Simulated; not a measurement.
Geometry relaxation, with input and output: W$_{3}$Si (part 1 of 2)

W$_{3}$Si (slab, 4 atoms in the cell), computed with DFT PBE, scalar-relativistic, plane waves, PAW, PAW set soft_1, no spin polarisation.

The structure derives from an entry of the Crystallography Open Database. The input holds or restrains some coordinates. Forces given for the steps count only the free coordinates.

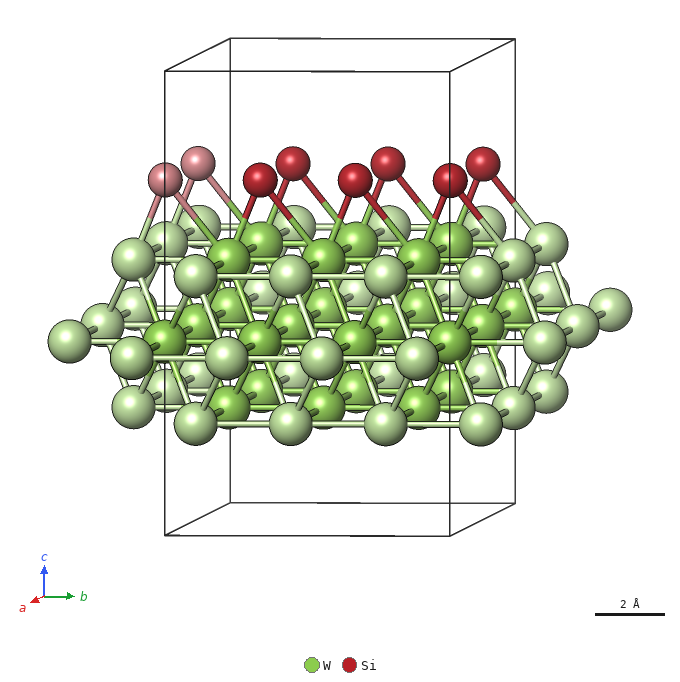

*The structure as given in the input (ball-and-stick view of the 2 × 3 repeat of the cell, with the vacuum cut short, seen slightly off an axis; neighbours outside the cell are drawn fainter). An atom can appear more than once, as a periodic image.*

## The input
```yaml
crystal:
  lattice:
    - [2.7571643582, 0.0, 0.0]
    - [-0.9190547861, 2.599479486, 0.0]
    - [0.0, 0.0, 19.8562161274]
  atoms:
    - { symbol: W, position: [0.5, 0.5, 0.2014482505] }
    - { symbol: W, position: [0.0, 0.0, 0.3111437109] }
    - { symbol: W, position: [0.5, 0.5, 0.4208362799] }
    - { symbol: Si, position: [0.5, 0.8333333333, 0.5394200342] }
basis:
  ecutwfc: 420
kpoints:
  mp_grid: { grid: [10, 10, 1] }
hamiltonian:
  xc: pbe
  pseudopotentials: { kind: paw, paw: { folder: soft_1 } }
scf:
  occupations: { method: gaussian, width: 0.1 }
output:
  forces: true
  eigenvalues: true
relax:
  adjacent_minimum: "off"
  f_tol: 0.025
  max_steps: 16
  constraints: [{ sites: [0, 1, 2] }, { sites: [3], fix: xy }]
efield:
  axis: 3
  dipole_correction: true
  ramp_width: 0.04
```

Hardware: 1 thread of Arm Neoverse V2, 24 GiB of memory available, shared host.

Command:
```bash
dft run input.yaml --threads 1 --pin off --max-ram 3072MiB --backend cpu --events-out ev --progress --plain --runs-dir out
```

## What the program printed
```
Engine: dft, aarch64-unknown-linux-gnu
Pseudopotentials: kind: paw
Pseudopotential: W, paw, valence charge 14, recommended cutoff 420 eV (normal), [file]
Pseudopotential: Si, paw, valence charge 4, recommended cutoff 420 eV (normal), [file]
Functional definition: PBE
  parameter kappa = 0.804
  parameter beta = 0.06672455060314922
  exchange = pbe_x(kappa = kappa, mu = beta*pi^2/3)
  correlation = pbe_c(beta = beta)
Crystal: 4 atoms, lattice volume = 142.313 Å³
Basis set: ecut = 420 eV, 2817 PW (Γ), exchange–correlation on 40×40×270 points (8 copies of the dense FFT grid, shifted against one another)
Bands: 28, of which v1, the nominal top of the filled ones, is band 23 counted from 1 (22 counted from 0)
Symmetry: 1 space group operations
Space group: P1 (ITA 1), of the structure as read, at distance tolerance 5.2e-5 Å
k-points: 52 of 100 (time reversal used)
Non-local potential: W, projectors of the file, l = 0: 3, l = 1: 2, l = 2: 2, l = 3: 1
Non-local potential: Si, projectors of the file, l = 0: 2, l = 1: 2, l = 2: 1
PAW form: soft (Blöchl's): semilocal exchange-correlation on the pseudo side does not see the compensation charge
PAW one-centre angular grid: W, 590 points (default); XC on 64 Gauss nodes
PAW one-centre angular grid: Si, 110 points (default); XC on 64 Gauss nodes
Initial density: superposition of atomic densities (neutral atoms: chi_scale 0, normalization atom)
Initial wavefunctions: pseudopotential atomic-orbital guess
Functional: x = pbe(κ = 0.804, μ = 0.2195149727645171), c = pbe(β = 0.06672455060314922)
SCF iter   1: F=—  HF=-31792.460712 eV  |F-HF|=—  |Δ(HF+E_count)|=         —  Δρ=4.01e-2  dr2=1.20e1  ethr=3.10e-3  p=-0.000 e·Å  D=-1.47e-8 V/Å  ΔV_dip=0.00 eV  dr2_dipole=3.48e-2  V_vac-E_F(+/−)=7.04/7.04 eV  ⟨swp⟩=8.2  Hψ=7720  notcnv=0
efield: sawtooth ramp at fractional position 0.8504 (placed from the atoms, in the widest stretch of the axis that holds none; the zero of the levels goes with the place), width 0.0400; the density the first Hamiltonian is built on has a dipole p = -0.000 e·Å; the dipole correction subtracts the counter field D = -1.47e-8 V/Å, which shifts the + side's vacuum level by +0.00 eV against the − side's; the planar-averaged density in the ramp window peaks in size at 2.3e-6 e/Å³
preconditioner: auto → LDOS  [metal: Δε(μ)=0.022 eV  Ē_g=5.212 eV  σ=0.100 eV  W_gap=0.12  n_scr=14 (ndim 8)  ℏωp=14.6 eV  f_vac=0.459  D(μ)=2.65/eV (n_scr^D=10)  β→1.0]
SCF iter   2: F=—  HF=-31791.494137 eV  |F-HF|=—  |Δ(HF+E_count)|=   9.67e-1  Δρ=2.45e-2  dr2=5.53e0  ethr=3.10e-3  p=0.024 e·Å  D=3.02e-2 V/Å  ΔV_dip=-0.60 eV  dr2_dipole=4.48e-5  V_vac-E_F(+/−)=3.62/4.23 eV  ⟨swp⟩=3.9  Hψ=3738  notcnv=0  defer=25
SCF iter   3: F=—  HF=-31791.035981 eV  |F-HF|=—  |Δ(HF+E_count)|=   4.58e-1  Δρ=4.86e-3  dr2=7.74e-2  ethr=3.10e-3  p=0.003 e·Å  D=4.25e-3 V/Å  ΔV_dip=-0.08 eV  dr2_dipole=3.65e-4  V_vac-E_F(+/−)=5.11/5.20 eV  ⟨swp⟩=3.8  Hψ=3459  notcnv=0  defer=26
SCF iter   4: F=—  HF=-31791.030880 eV  |F-HF|=—  |Δ(HF+E_count)|=   5.10e-3  Δρ=1.57e-3  dr2=7.77e-3  ethr=1.68e-4  p=0.003 e·Å  D=4.22e-3 V/Å  ΔV_dip=-0.08 eV  dr2_dipole=1.44e-3  V_vac-E_F(+/−)=4.89/4.97 eV  ⟨swp⟩=2.8  Hψ=2772  notcnv=0  defer=26
SCF iter   5: F=—  HF=-31791.030944 eV  |F-HF|=—  |Δ(HF+E_count)|=   6.32e-5  Δρ=5.51e-4  dr2=1.58e-3  ethr=1.69e-5  p=0.001 e·Å  D=1.77e-3 V/Å  ΔV_dip=-0.04 eV  dr2_dipole=2.06e-5  V_vac-E_F(+/−)=4.87/4.90 eV  ⟨swp⟩=2.4  Hψ=2179  notcnv=0  defer=26
SCF iter   6: F=—  HF=-31791.031041 eV  |F-HF|=—  |Δ(HF+E_count)|=   9.76e-5  Δρ=2.31e-4  dr2=2.79e-4  ethr=3.42e-6  p=-0.001 e·Å  D=-6.83e-4 V/Å  ΔV_dip=0.01 eV  dr2_dipole=2.83e-6  V_vac-E_F(+/−)=4.87/4.86 eV  ⟨swp⟩=2.0  Hψ=1991  notcnv=0  defer=26
SCF iter   7: F=—  HF=-31791.031013 eV  |F-HF|=—  |Δ(HF+E_count)|=   2.79e-5  Δρ=7.49e-5  dr2=2.18e-5  ethr=6.07e-7  p=-0.001 e·Å  D=-1.52e-3 V/Å  ΔV_dip=0.03 eV  dr2_dipole=4.23e-6  V_vac-E_F(+/−)=4.88/4.85 eV  ⟨swp⟩=2.8  Hψ=2460  notcnv=0  defer=26
SCF iter   8: F=-31791.031017 eV  HF=-31791.031017 eV  |F-HF|=1.84e-7  |Δ(HF+E_count)|=   3.99e-6  Δρ=3.10e-5  dr2=3.65e-6  ethr=3.40e-8  p=-0.001 e·Å  D=-1.86e-3 V/Å  ΔV_dip=0.04 eV  dr2_dipole=4.63e-8  V_vac-E_F(+/−)=4.88/4.84 eV  ⟨swp⟩=10.9  Hψ=7030  notcnv=0
SCF 1 converged in 8 iterations: F = -31791.031017 eV  dr2 = 3.65e-6
  greatest PAW one-centre occupation: 0.999 electrons in one spin orbital (limit 2), on the W atom at site 1 (counted from 0), in its partial waves of l = 0
relax step   1: F+E_penalty+E_count = -31791.03101700 eV  Δ(F+E_penalty+E_count) = +0.000e0 eV  max|allowed force component| = 2.661e-1 eV/Å  Δτ_max = 0.0000 Å  (8 SCF iters, dr2 threshold 1.56e-5 eV, accepted)
Initial density: handed on by an earlier stage of this run
Initial wavefunctions: those handed on with the density
iter 1 solved again at ethr=6.79e-5 eV; its pass at ethr=3.10e-3 eV (dr2=3.13e-2 eV) is discarded
SCF iter   1: F=—  HF=-31791.036805 eV  |F-HF|=—  |Δ(HF+E_count)|=         —  Δρ=1.83e-3  dr2=3.42e-2  ethr=6.79e-5  p=-0.001 e·Å  D=-1.86e-3 V/Å  ΔV_dip=0.04 eV  dr2_dipole=1.42e-2  V_vac-E_F(+/−)=4.89/4.85 eV  ⟨swp⟩=2.0  Hψ=5060  notcnv=0  defer=30
efield: sawtooth ramp at fractional position 0.8504 (handed on by an earlier solve), width 0.0400; the density the first Hamiltonian is built on has a dipole p = -0.001 e·Å; the dipole correction subtracts the counter field D = -1.86e-3 V/Å, which shifts the + side's vacuum level by +0.04 eV against the − side's; the planar-averaged density in the ramp window peaks in size at 8.1e-6 e/Å³
preconditioner: auto → LDOS  [metal: Δε(μ)=0.009 eV  Ē_g=4.953 eV  σ=0.100 eV  W_gap=0.05  n_scr=14 (ndim 8)  ℏωp=14.6 eV  f_vac=0.471  D(μ)=2.75/eV (n_scr^D=10)  β→1.0]
SCF iter   2: F=—  HF=-31791.035907 eV  |F-HF|=—  |Δ(HF+E_count)|=   8.98e-4  Δρ=1.12e-3  dr2=7.78e-3  ethr=6.79e-5  p=-0.004 e·Å  D=-4.53e-3 V/Å  ΔV_dip=0.09 eV  dr2_dipole=3.96e-4  V_vac-E_F(+/−)=4.92/4.83 eV  ⟨swp⟩=2.0  Hψ=2000  notcnv=0  defer=30
SCF iter   3: F=—  HF=-31791.034858 eV  |F-HF|=—  |Δ(HF+E_count)|=   1.05e-3  Δρ=3.89e-4  dr2=1.48e-3  ethr=1.69e-5  p=-0.005 e·Å  D=-5.86e-3 V/Å  ΔV_dip=0.12 eV  dr2_dipole=3.22e-4  V_vac-E_F(+/−)=4.95/4.83 eV  ⟨swp⟩=2.8  Hψ=2648  notcnv=0  defer=30
SCF iter   4: F=—  HF=-31791.034680 eV  |F-HF|=—  |Δ(HF+E_count)|=   1.78e-4  Δρ=9.02e-5  dr2=8.85e-5  ethr=3.21e-6  p=-0.005 e·Å  D=-5.78e-3 V/Å  ΔV_dip=0.11 eV  dr2_dipole=3.04e-5  V_vac-E_F(+/−)=4.94/4.83 eV  ⟨swp⟩=2.2  Hψ=1961  notcnv=0  defer=30
iter 5 did not close the SCF: its close was put off until two iterations running show no level that it waits for move by more than its bar (scf_convergence_deferred on its scf_iter line)
SCF iter   5: F=-31791.034676 eV  HF=-31791.034677 eV  |F-HF|=8.19e-7  |Δ(HF+E_count)|=   2.90e-6  Δρ=1.67e-5  dr2=1.04e-6  ethr=9.62e-9  p=-0.005 e·Å  D=-5.88e-3 V/Å  ΔV_dip=0.12 eV  dr2_dipole=3.79e-7  V_vac-E_F(+/−)=4.94/4.83 eV  ⟨swp⟩=9.2  Hψ=8423  notcnv=0
SCF iter   6: F=-31791.034677 eV  HF=-31791.034677 eV  |F-HF|=7.29e-9  |Δ(HF+E_count)|=   2.24e-7  Δρ=6.05e-6  dr2=8.29e-8  ethr=2.25e-9  p=-0.005 e·Å  D=-5.91e-3 V/Å  ΔV_dip=0.12 eV  dr2_dipole=2.58e-8  V_vac-E_F(+/−)=4.94/4.82 eV  ⟨swp⟩=2.6  Hψ=4798  notcnv=0
SCF 2 converged in 6 iterations: F = -31791.034677 eV  dr2 = 8.29e-8
relax step   2: F+E_penalty+E_count = -31791.03467724 eV  Δ(F+E_penalty+E_count) = -3.660e-3 eV  max|allowed force component| = 1.441e-1 eV/Å  Δτ_max = 0.0538 Å  (6 SCF iters, dr2 threshold 4.43e-6 eV, accepted)
SCF iter   1: F=—  HF=-31791.036200 eV  |F-HF|=—  |Δ(HF+E_count)|=         —  Δρ=6.00e-4  dr2=3.58e-3  ethr=7.46e-5  p=-0.005 e·Å  D=-5.91e-3 V/Å  ΔV_dip=0.12 eV  dr2_dipole=1.43e-3  V_vac-E_F(+/−)=4.94/4.82 eV  ⟨swp⟩=2.1  Hψ=2998  notcnv=0  defer=20
efield: sawtooth ramp at fractional position 0.8504 (handed on by an earlier solve), width 0.0400; the density the first Hamiltonian is built on has a dipole p = -0.005 e·Å; the dipole correction subtracts the counter field D = -5.91e-3 V/Å, which shifts the + side's vacuum level by +0.12 eV against the − side's; the planar-averaged density in the ramp window peaks in size at 8.1e-6 e/Å³
preconditioner: auto → LDOS  [metal: Δε(μ)=0.002 eV  Ē_g=4.944 eV  σ=0.100 eV  W_gap=0.01  n_scr=14 (ndim 8)  ℏωp=14.6 eV  f_vac=0.470  D(μ)=2.87/eV (n_scr^D=12)  β→1.0]
SCF iter   2: F=—  HF=-31791.036063 eV  |F-HF|=—  |Δ(HF+E_count)|=   1.37e-4  Δρ=3.66e-4  dr2=7.05e-4  ethr=7.79e-6  p=-0.004 e·Å  D=-5.20e-3 V/Å  ΔV_dip=0.10 eV  dr2_dipole=1.20e-5  V_vac-E_F(+/−)=4.93/4.83 eV  ⟨swp⟩=2.0  Hψ=2382  notcnv=0  defer=20
SCF iter   3: F=—  HF=-31791.035961 eV  |F-HF|=—  |Δ(HF+E_count)|=   1.02e-4  Δρ=1.39e-4  dr2=1.68e-4  ethr=1.53e-6  p=-0.004 e·Å  D=-4.79e-3 V/Å  ΔV_dip=0.10 eV  dr2_dipole=2.97e-5  V_vac-E_F(+/−)=4.92/4.83 eV  ⟨swp⟩=2.8  Hψ=2742  notcnv=0  defer=20
SCF iter   4: F=—  HF=-31791.035938 eV  |F-HF|=—  |Δ(HF+E_count)|=   2.33e-5  Δρ=3.47e-5  dr2=1.10e-5  ethr=3.65e-7  p=-0.004 e·Å  D=-4.83e-3 V/Å  ΔV_dip=0.10 eV  dr2_dipole=3.05e-6  V_vac-E_F(+/−)=4.92/4.83 eV  ⟨swp⟩=2.2  Hψ=1986  notcnv=0  defer=20
SCF iter   5: F=-31791.035937 eV  HF=-31791.035937 eV  |F-HF|=1.43e-7  |Δ(HF+E_count)|=   4.98e-7  Δρ=6.75e-6  dr2=1.79e-7  ethr=2.82e-9  p=-0.004 e·Å  D=-4.82e-3 V/Å  ΔV_dip=0.10 eV  dr2_dipole=4.91e-8  V_vac-E_F(+/−)=4.92/4.83 eV  ⟨swp⟩=7.9  Hψ=7907  notcnv=0
SCF 3 converged in 5 iterations: F = -31791.035937 eV  dr2 = 1.79e-7
relax step   3: F+E_penalty+E_count = -31791.03593695 eV  Δ(F+E_penalty+E_count) = -1.260e-3 eV  max|allowed force component| = 5.262e-3 eV/Å  Δτ_max = 0.0170 Å  (5 SCF iters, dr2 threshold 1.30e-6 eV, accepted)
iter 1 solved again at ethr=3.87e-10 eV; its pass at ethr=3.10e-3 eV (dr2=1.78e-7 eV) is discarded
SCF iter   1: F=—  HF=-31791.035933 eV  |F-HF|=—  |Δ(HF+E_count)|=         —  Δρ=6.78e-6  dr2=1.78e-7  ethr=3.87e-10  p=-0.004 e·Å  D=-4.82e-3 V/Å  ΔV_dip=0.10 eV  dr2_dipole=5.38e-8  V_vac-E_F(+/−)=4.92/4.83 eV  ⟨swp⟩=1.0  Hψ=4161  notcnv=0
efield: sawtooth ramp at fractional position 0.8504 (handed on by an earlier solve), width 0.0400; the density the first Hamiltonian is built on has a dipole p = -0.004 e·Å; the dipole correction subtracts the counter field D = -4.82e-3 V/Å, which shifts the + side's vacuum level by +0.10 eV against the − side's; the planar-averaged density in the ramp window peaks in size at 8.1e-6 e/Å³
preconditioner: auto → LDOS  [metal: Δε(μ)=0.003 eV  Ē_g=4.944 eV  σ=0.100 eV  W_gap=0.02  n_scr=14 (ndim 8)  ℏωp=14.6 eV  f_vac=0.470  D(μ)=2.85/eV (n_scr^D=12)  β→1.0]
SCF iter   2: F=-31791.035937 eV  HF=-31791.035937 eV  |F-HF|=2.91e-8  |Δ(HF+E_count)|=   3.83e-6  Δρ=3.15e-6  dr2=3.24e-8  ethr=2.17e-10  p=-0.004 e·Å  D=-4.81e-3 V/Å  ΔV_dip=0.10 eV  dr2_dipole=5.08e-9  V_vac-E_F(+/−)=4.92/4.83 eV  ⟨swp⟩=3.9  Hψ=5881  notcnv=0
SCF 4 converged in 2 iterations: F = -31791.035937 eV  dr2 = 3.24e-8
relax step   4: F+E_penalty+E_count = -31791.03593710 eV  Δ(F+E_penalty+E_count) = -1.527e-7 eV  max|allowed force component| = 5.132e-3 eV/Å  Δτ_max = 0.0000 Å  (2 SCF iters, accepted)
```
